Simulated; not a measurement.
**SiN₂H₆: a spread of methods and bases**

Aim: run SiN₂H₆ under a spread of inputs, and see what each costs and gives.

The runs use an electronic-structure code, Gaussian basis; the settings change from run to run.

**1. The relaxed structure**

An earlier PBE0-D4 in a triple-zeta def2 set relaxation fixed the geometry.

SMILES `N[SiH2]N`, 9 atoms, charge 0, spin multiplicity 1.

Atoms are counted from 1 here; the program's logs count them from 0.

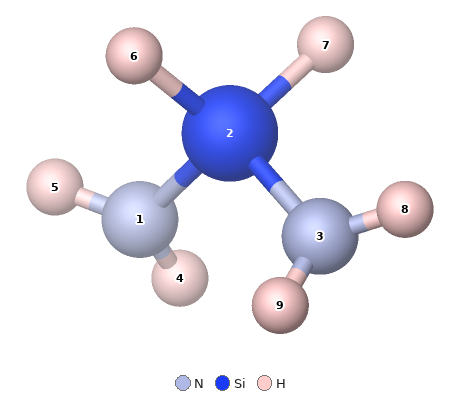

The geometry (nitrogen light blue, silicon blue, hydrogen pink); atoms are numbered from 1 in the order of the file.

**2. RPA/6-31G***

This run has unrestricted orbitals, correlated electrons set to all.

The input, in.yaml:

```yaml
crystal:
  periodic: [false, false, false]
  atoms:
    - {symbol: N, position_ang: [-0.804702, 0.131399, -1.204903]}
    - {symbol: Si, position_ang: [0.419995, 0.361846, -0.032559]}
    - {symbol: N, position_ang: [0.157264, -0.738626, 1.250922]}
    - {symbol: H, position_ang: [-0.948321, -0.760188, -1.649553]}
    - {symbol: H, position_ang: [-1.109913, 0.896399, -1.782437]}
    - {symbol: H, position_ang: [0.324649, 1.816307, 0.288739]}
    - {symbol: H, position_ang: [1.824214, 0.078363, -0.451618]}
    - {symbol: H, position_ang: [0.930208, -1.084986, 1.793615]}
    - {symbol: H, position_ang: [-0.704793, -0.746913, 1.770594]}
basis:
  gaussian: {orbitals: "6-31G*"}
magnetization: {spin_polarized: true, initial_magnetization: 0}
hamiltonian: {xc: {name: HF}}
correlation: {method: rpa, electrons: all}
```

The run is started by

```console
> dft run in.yaml --threads 2 --pin off --events-out ev --progress --plain --max-ram 22528MiB --backend cpu
```

Standard output:

```text
Functional definition: HF
  name "HF"
  cite "Fock, Z. Phys. 61, 126 (1930) doi:10.1007/BF01340294"
  parent pbe
  exchange = exact_x
  correlation = 0
629 factors; integrals over basis functions are off by at most 9.0e-4 eV
mean field evaluation 1: about -10918.0718 eV, gradient 2.7e1 eV
mean field evaluation 2: about -10918.1146 eV, gradient 2.8e1 eV
mean field evaluation 4: about -10921.2756 eV, gradient 1.8e0 eV
mean field evaluation 8: about -10921.3017 eV, gradient 2.3e-4 eV
mean field -10921.30171004 eV, -401.3504351197 hartree, gradient 2.9e-6 eV, S^2 0.000000; 0 other end points of the search recorded, 0 dependent functions left out
reference -10921.30171004 eV, -401.3504351197 hartree; 17, 17 occupied and 44, 44 virtual orbitals, 629 factors
Total energy: -10934.82268191 eV, -401.8473216713 hartree
```

Wall time 0.82 s (2 threads of AMD EPYC 7R13, shared host).

⟨S²⟩ 0.000.

**3. CAM-B3LYP/aug-cc-pVDZ**

Set apart from the defaults: D3(BJ) with three-body dispersion, relativity set to none.

Edit in.yaml of step 2 so:

```diff
@@ -13,5 +13,4 @@
 basis:
-  gaussian: {orbitals: "6-31G*"}
-magnetization: {spin_polarized: true, initial_magnetization: 0}
-hamiltonian: {xc: {name: HF}}
-correlation: {method: rpa, electrons: all}
+  gaussian: {orbitals: aug-cc-pVDZ}
+hamiltonian: {xc: {name: CAM-B3LYP}, dispersion: d3bjatm, pseudopotentials: {relativity: none}}
+output: {forces: true}
```

Launched as before.

Standard output, cut to the lines that bear on the results:

```text
Functional definition: CAM-B3LYP
  name "CAM-B3LYP"
  cite "Yanai, Tew & Handy, Chem. Phys. Lett. 393, 51 (2004) doi:10.1016/j.cplett.2004.06.011"
  cite "Iikura, Tsuneda, Yanai & Hirao, J. Chem. Phys. 115, 3540 (2001) doi:10.1063/1.1383587"
  cite "Becke, Phys. Rev. A 38, 3098 (1988) doi:10.1103/PhysRevA.38.3098"
  cite "Lee, Yang & Parr, Phys. Rev. B 37, 785 (1988) doi:10.1103/PhysRevB.37.785"
  cite "Vosko, Wilk & Nusair, Can. J. Phys. 58, 1200 (1980) doi:10.1139/p80-159"
[...]
  # Exact exchange under (alpha + beta erf(omega r))/r, Becke's under what is left of 1/r.
[...]
1238 factors; integrals over basis functions are off by at most 8.0e-4 eV
571 factors; integrals over basis functions are off by at most 7.8e-6 eV
[...]
mean field -10955.89812956 eV, -402.6218300870 hartree, gradient 2.4e-5 eV, S^2 0.000000; 0 other end points of the search recorded, 0 dependent functions left out
[...]
Total energy: -10956.01085009 eV, -402.6259724900 hartree
Atom 0 at    -0.804702     0.131399    -1.204903 Å, force    -0.433072    -0.083425    -0.331388 eV/Å
Atom 1 at     0.419995     0.361846    -0.032559 Å, force     0.613855     0.548396    -0.045745 eV/Å
Atom 2 at     0.157264    -0.738626     1.250922 Å, force    -0.102219    -0.394976     0.371423 eV/Å
Atom 3 at    -0.948321    -0.760188    -1.649553 Å, force    -0.044221    -0.172469    -0.085092 eV/Å
Atom 4 at    -1.109913     0.896399    -1.782437 Å, force    -0.068455     0.138772    -0.116255 eV/Å
Atom 5 at     0.324649     1.816307     0.288739 Å, force    -0.014285     0.082591     0.037526 eV/Å
Atom 6 at     1.824214     0.078363    -0.451618 Å, force     0.077117    -0.025988    -0.042403 eV/Å
Atom 7 at     0.930208    -1.084986     1.793615 Å, force     0.139819    -0.074926     0.110874 eV/Å
Atom 8 at    -0.704793    -0.746913     1.770594 Å, force    -0.168539    -0.017975     0.101061 eV/Å
Dipole moment:    -0.087111    -0.077869     0.006488 e Å
```

It took 3.8 s on 2 threads of AMD EPYC 7R13, shared host; peak memory 0.37 GiB.

Largest force 0.824 eV/Å, dipole 0.56 D.

**4. SPW92/cc-pVDZ**

Set apart from the defaults: atoms shaken by 0.15 Å, the search for lower states set to full.

The input, in.yaml:

```yaml
crystal:
  periodic: [false, false, false]
  atoms:
    - {symbol: N, position_ang: [-0.869079, 0.014548, -1.275003]}
    - {symbol: Si, position_ang: [0.361147, 0.299429, -0.092499]}
    - {symbol: N, position_ang: [0.261965, -1.039755, 1.088124]}
    - {symbol: H, position_ang: [-1.199458, -0.584061, -1.361405]}
    - {symbol: H, position_ang: [-1.014133, 0.624587, -1.849915]}
    - {symbol: H, position_ang: [0.340135, 1.923193, 0.124486]}
    - {symbol: H, position_ang: [1.811141, -0.082554, -0.338626]}
    - {symbol: H, position_ang: [1.117113, -0.929454, 1.820106]}
    - {symbol: H, position_ang: [-0.482669, -0.745103, 2.016567]}
basis:
  gaussian: {orbitals: cc-pVDZ}
hamiltonian: {xc: {name: SPW92}}
scf: {lower_state_search: full}
```

The command is unchanged.

Standard output:

```text
Functional definition: SPW92
  name "SPW92"
  cite "Dirac, Proc. Camb. Phil. Soc. 26, 376 (1930) doi:10.1017/S0305004100016108"
  cite "Slater, Phys. Rev. 81, 385 (1951) doi:10.1103/PhysRev.81.385"
  cite "Perdew & Wang, Phys. Rev. B 45, 13244 (1992) doi:10.1103/PhysRevB.45.13244"
  exchange = slater_x
  correlation = pw_c
982 factors; their error is unknown
mean field evaluation 1: about -10874.2210 eV, gradient 9.3e1 eV
mean field evaluation 2: about -10798.2305 eV, gradient 1.8e2 eV
mean field evaluation 4: about -10890.8146 eV, gradient 1.7e1 eV
mean field evaluation 8: about -10891.4856 eV, gradient 2.4e-1 eV
mean field evaluation 16: about -10891.4602 eV, gradient 4.6e-5 eV
mean field evaluation 32: about -10848.4898 eV, gradient 3.8e1 eV
mean field -10891.46018449 eV, -400.2537792830 hartree, gradient 4.6e-5 eV, S^2 0.000000; 0 other end points of the search recorded, 0 dependent functions left out
reference -10891.46021641 eV, -400.2537804562 hartree; 17, 17 occupied and 59, 59 virtual orbitals, 982 factors
Total energy: -10891.46021641 eV, -400.2537804562 hartree
```

Wall time 0.71 s (2 threads of AMD EPYC 7R13, shared host).

**5. r2SCAN50/cc-pVTZ**

Set apart from the defaults: a grid of angular degree 11, finite nuclei.

The input, in.yaml:

```yaml
crystal:
  periodic: [false, false, false]
  atoms:
    - {symbol: N, position_ang: [-0.804702, 0.131399, -1.204903]}
    - {symbol: Si, position_ang: [0.419995, 0.361846, -0.032559]}
    - {symbol: N, position_ang: [0.157264, -0.738626, 1.250922]}
    - {symbol: H, position_ang: [-0.948321, -0.760188, -1.649553]}
    - {symbol: H, position_ang: [-1.109913, 0.896399, -1.782437]}
    - {symbol: H, position_ang: [0.324649, 1.816307, 0.288739]}
    - {symbol: H, position_ang: [1.824214, 0.078363, -0.451618]}
    - {symbol: H, position_ang: [0.930208, -1.084986, 1.793615]}
    - {symbol: H, position_ang: [-0.704793, -0.746913, 1.770594]}
basis:
  gaussian: {orbitals: cc-pVTZ, final_grid: {core_spheres: 5, valence_spheres: 4, degree: 11}, nuclear_model: gaussian}
hamiltonian: {xc: {name: r2SCAN50}}
```

Launched as before.

Standard output, cut to the lines that bear on the results:

```text
Functional definition: r2SCAN50
  name "r2SCAN50"
  cite "Bursch, Neugebauer, Ehlert & Grimme, J. Chem. Phys. 156, 134105 (2022) doi:10.1063/5.0086040"
  cite "Furness, Kaplan, Ning, Perdew & Sun, J. Phys. Chem. Lett. 11, 8208 (2020) doi:10.1021/acs.jpclett.0c02405"
  cite "Furness, Kaplan, Ning, Perdew & Sun, J. Phys. Chem. Lett. 11, 9248 (2020) doi:10.1021/acs.jpclett.0c03077"
  parent r2scan
[...]
1099 factors; their error is unknown
[...]
mean field -10955.24240594 eV, -402.5977326884 hartree, gradient 3.2e-5 eV, S^2 0.000000; 0 other end points of the search recorded, 0 dependent functions left out
reference -10955.24240938 eV, -402.5977328148 hartree; 17, 17 occupied and 161, 161 virtual orbitals, 1099 factors
Total energy: -10955.24240938 eV, -402.5977328148 hartree
```

Wall time 2.4 s (2 threads of AMD EPYC 7R13, shared host); peak memory 0.3 GiB.

**6. CAM-B3LYP/cc-pVTZ**

Set apart from the defaults: coordinates scaled by 1.25, D4 dispersion, the search for lower states set to full.

The input, in.yaml:

```yaml
crystal:
  periodic: [false, false, false]
  atoms:
    - {symbol: N, position_ang: [-1.005877, 0.164248, -1.506128]}
    - {symbol: Si, position_ang: [0.524993, 0.452308, -0.040698]}
    - {symbol: N, position_ang: [0.196580, -0.923282, 1.563653]}
    - {symbol: H, position_ang: [-1.185401, -0.950235, -2.061942]}
    - {symbol: H, position_ang: [-1.387391, 1.120499, -2.228046]}
    - {symbol: H, position_ang: [0.405811, 2.270383, 0.360924]}
    - {symbol: H, position_ang: [2.280267, 0.097954, -0.564523]}
    - {symbol: H, position_ang: [1.162760, -1.356233, 2.242018]}
    - {symbol: H, position_ang: [-0.880991, -0.933642, 2.213243]}
basis:
  gaussian: {orbitals: cc-pVTZ}
hamiltonian: {xc: {name: CAM-B3LYP}, dispersion: d4}
scf: {lower_state_search: full}
output: {forces: true}
```

Same command.

Standard output, cut to the lines that bear on the results:

```text
Functional definition: CAM-B3LYP
  name "CAM-B3LYP"
  cite "Yanai, Tew & Handy, Chem. Phys. Lett. 393, 51 (2004) doi:10.1016/j.cplett.2004.06.011"
  cite "Iikura, Tsuneda, Yanai & Hirao, J. Chem. Phys. 115, 3540 (2001) doi:10.1063/1.1383587"
  cite "Becke, Phys. Rev. A 38, 3098 (1988) doi:10.1103/PhysRevA.38.3098"
  cite "Lee, Yang & Parr, Phys. Rev. B 37, 785 (1988) doi:10.1103/PhysRevB.37.785"
  cite "Vosko, Wilk & Nusair, Can. J. Phys. 58, 1200 (1980) doi:10.1139/p80-159"
[...]
  # Exact exchange under (alpha + beta erf(omega r))/r, Becke's under what is left of 1/r.
[...]
994 factors; their error is unknown
261 factors; integrals over basis functions are off by at most 1.9e-5 eV
[...]
mean field -10949.14560093 eV, -402.3736792368 hartree, gradient 4.5e-5 eV, S^2 0.000000; 0 other end points of the search recorded, 0 dependent functions left out
[...]
Total energy: -10949.27496034 eV, -402.3784331075 hartree
Atom 0 at    -1.005877     0.164248    -1.506128 Å, force     0.135437    -0.233469    -1.552260 eV/Å
Atom 1 at     0.524993     0.452308    -0.040698 Å, force    -0.865472    -0.775162     0.064756 eV/Å
Atom 2 at     0.196580    -0.923282     1.563653 Å, force    -0.089077     0.275634     1.548722 eV/Å
Atom 3 at    -1.185401    -0.950235    -2.061942 Å, force     1.112444     4.928583     2.243901 eV/Å
Atom 4 at    -1.387391     1.120499    -2.228046 Å, force     2.034300    -4.169514     2.984632 eV/Å
Atom 5 at     0.405811     2.270383     0.360924 Å, force     0.081314    -3.160710    -0.679984 eV/Å
Atom 6 at     2.280267     0.097954    -0.564523 Å, force    -3.066579     0.490121     0.902869 eV/Å
Atom 7 at     1.162760    -1.356233     2.242018 Å, force    -4.159545     2.267286    -2.826428 eV/Å
Atom 8 at    -0.880991    -0.933642     2.213243 Å, force     4.817179     0.377230    -2.686208 eV/Å
Dipole moment:     0.028098     0.025215    -0.002125 e Å
```

It took 4 s on 2 threads of AMD EPYC 7R13, shared host; peak memory 0.42 GiB.

Largest force 5.528 eV/Å, dipole 0.18 D.

(Continued in part 2 of 2.)
